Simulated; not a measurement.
# Sr2PtAu(001) (Amm2 bulk, slab 9 Å thick): simulated STM, part 2 of 2

The task: relax Sr2PtAu(001) (Amm2 bulk, slab 9 Å thick) and compute the vacuum tail of its states by energy, as an STM tip samples it.

DFT PBE, scalar-relativistic, plane waves, PAW. The steps go on from the part before.

## (4) Tersoff–Hamann images

Images follow the Tersoff–Hamann model: the current is the local density of the sample's states between the Fermi level and the bias, at the tip's centre.

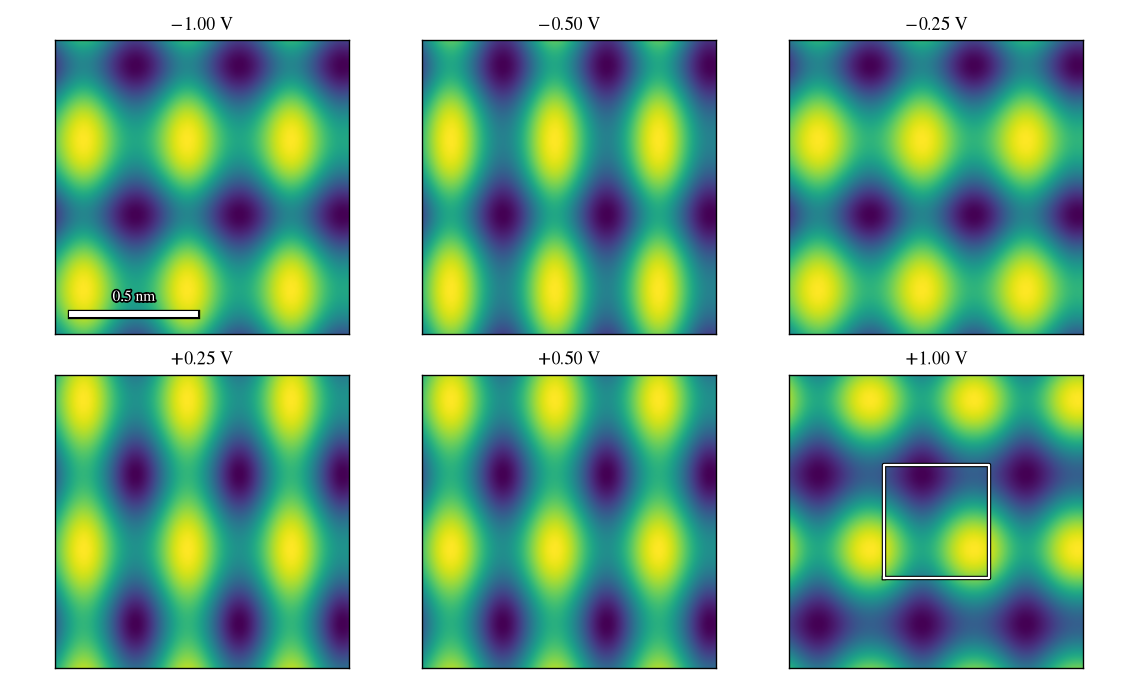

Constant-current images of Sr2PtAu(001) (Amm2 bulk, slab 9 Å thick) at 6 sample biases, each on its own colour scale; the last shows the surface cell.

**How do the images change with bias?**

```json
{"bias": "−1.00 V", "set point (e/Å³)": "4.5 × 10⁻⁴", "corrugation": "17 pm", "brightest over": "hollow sites"}
{"bias": "−0.50 V", "set point (e/Å³)": "3.1 × 10⁻⁴", "corrugation": "22 pm", "brightest over": "hollow sites"}
{"bias": "−0.25 V", "set point (e/Å³)": "1.6 × 10⁻⁴", "corrugation": "29 pm", "brightest over": "hollow sites"}
{"bias": "+0.25 V", "set point (e/Å³)": "4.5 × 10⁻⁴", "corrugation": "26 pm", "brightest over": "top Sr atoms"}
{"bias": "+0.50 V", "set point (e/Å³)": "2.2 × 10⁻³", "corrugation": "28 pm", "brightest over": "top Sr atoms"}
{"bias": "+1.00 V", "set point (e/Å³)": "5.3 × 10⁻³", "corrugation": "13 pm", "brightest over": "Pt atoms about 2.4 Å below slab's top atoms"}
```

The slab has states at the Fermi level, though not all of them need reach the top face. Its work function (top face) is 2.15 eV.

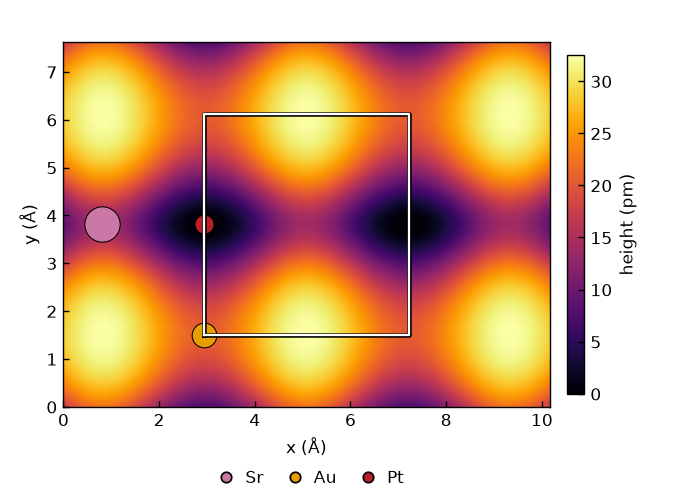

Constant-current image at a set point of 3.5 × 10⁻⁴ e/Å³, bias −0.25 V (filled states); exposed atoms are drawn over one corner and one cell is outlined.

The brightest spots lie over hollow sites; the darkest points are over the Pt atoms about 2.4 Å below the slab's top atoms. The corrugation is 32 pm at a mean tip height of 2.5 Å.

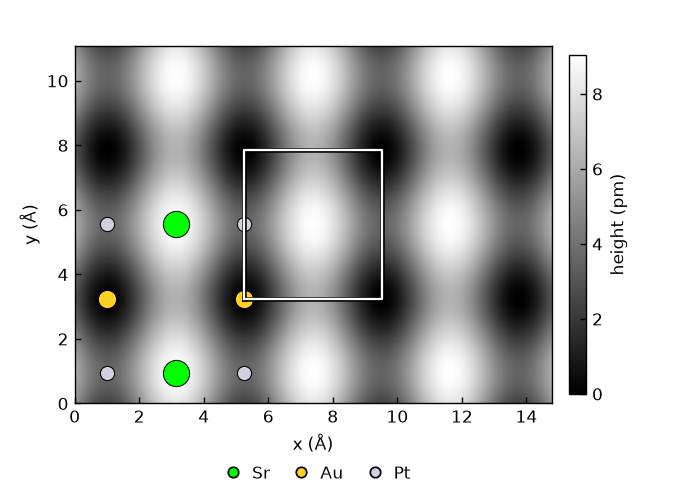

Constant-current image at a set point of 5.4 × 10⁻⁵ e/Å³, bias +0.25 V (empty states); exposed atoms are drawn over one corner and one cell is outlined.

The brightest spots lie over the top Sr atoms; the darkest points are over the Au atoms about 0.6 Å below the slab's top atoms. The corrugation is 9 pm at a mean tip height of 4.5 Å. So weak a contrast depends on the k-mesh and on the tip.

## (5) Decay, spin and depth

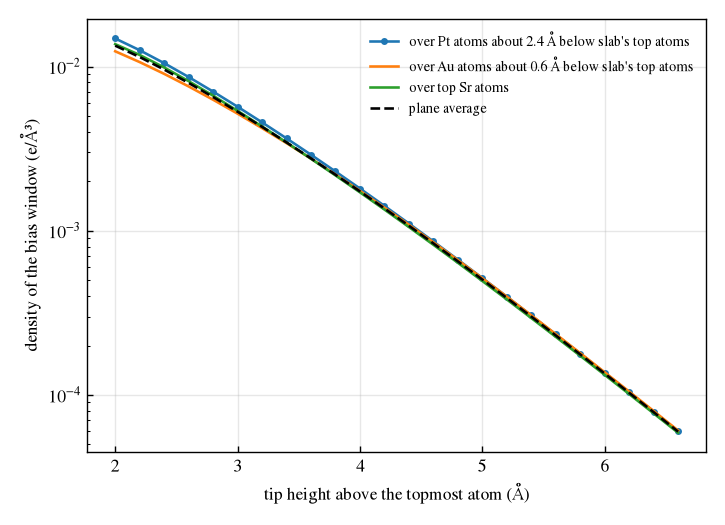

Approach curves over Sr2PtAu(001) (Amm2 bulk, slab 9 Å thick) at a sample bias of +1.00 V.

**How fast does the current decay, and what apparent barrier height does that imply?**

Near 4 Å the plane average falls as exp(−1.18 z/Å), a factor of 3.3 per ångström, which gives an apparent barrier of 1.3 eV (0.952 eV Å² times the slope squared). The vacuum level lies 2.15 eV above zero bias. The apparent barrier is lower, since the highest empty states in the window lie nearer the vacuum level.

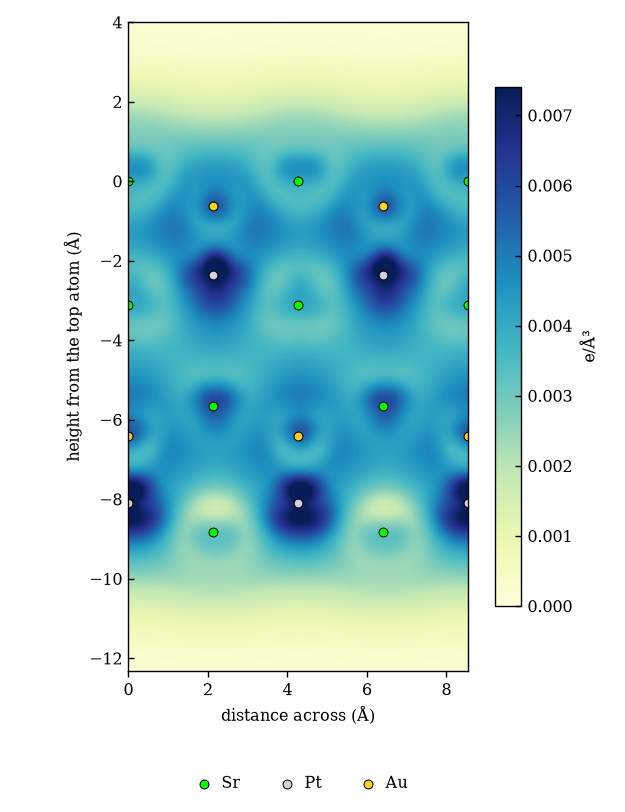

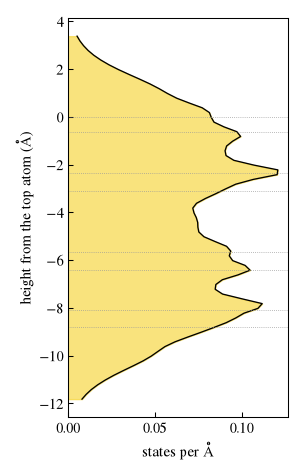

Density of all states between 0.00 and +0.25 eV from the Fermi level in Sr2PtAu(001) (Amm2 bulk, slab 9 Å thick): side view, averaged along the second cell vector, and its sum over planes (dotted lines mark the atomic planes).

The density is that of the smooth PAW orbitals, smoothed near the nuclei.

**Where in the slab do these states sit?**

The window holds 1.1 states per cell. Shares by plane, top to bottom: Sr 15 %, Au 10 %, Pt 12 %, Sr 12 %, Sr 13 %, Au 12 %, Pt 11 %, Sr 15 %. The states spread through the slab.

## (6) Results

What follows sums up all 2 parts.

| quantity | value |
| --- | --- |
| work function, top face | 2.15 eV |
| gap of the slab on its mesh | none (metal) |
| corrugation at −0.25 V, tip 2.5 Å up | 32 pm |
| corrugation at +0.25 V, tip 4.5 Å up | 9 pm |

What this shows: At −0.25 V the brightest spots lie over hollow sites; the darkest points are over the Pt atoms about 2.4 Å below the slab's top atoms. At +0.25 V the brightest spots lie over the top Sr atoms; the darkest points are over the Au atoms about 0.6 Å below the slab's top atoms. A real tip's own states and forces would change the contrast.

Cost: of two timed runs behind this (inputs of 8 atoms), the shorter needed 2.9 min of wall time and the longer 6.6 min, on one thread of Arm Neoverse V1. For example: PBE relaxation, 2.9 min. Launch command: `dft run input.yaml --threads 1 --pin off --max-ram 2211MiB --backend cpu --events-out ev --progress --plain --runs-dir out`. The hosts were shared with other jobs. The program was a development build.
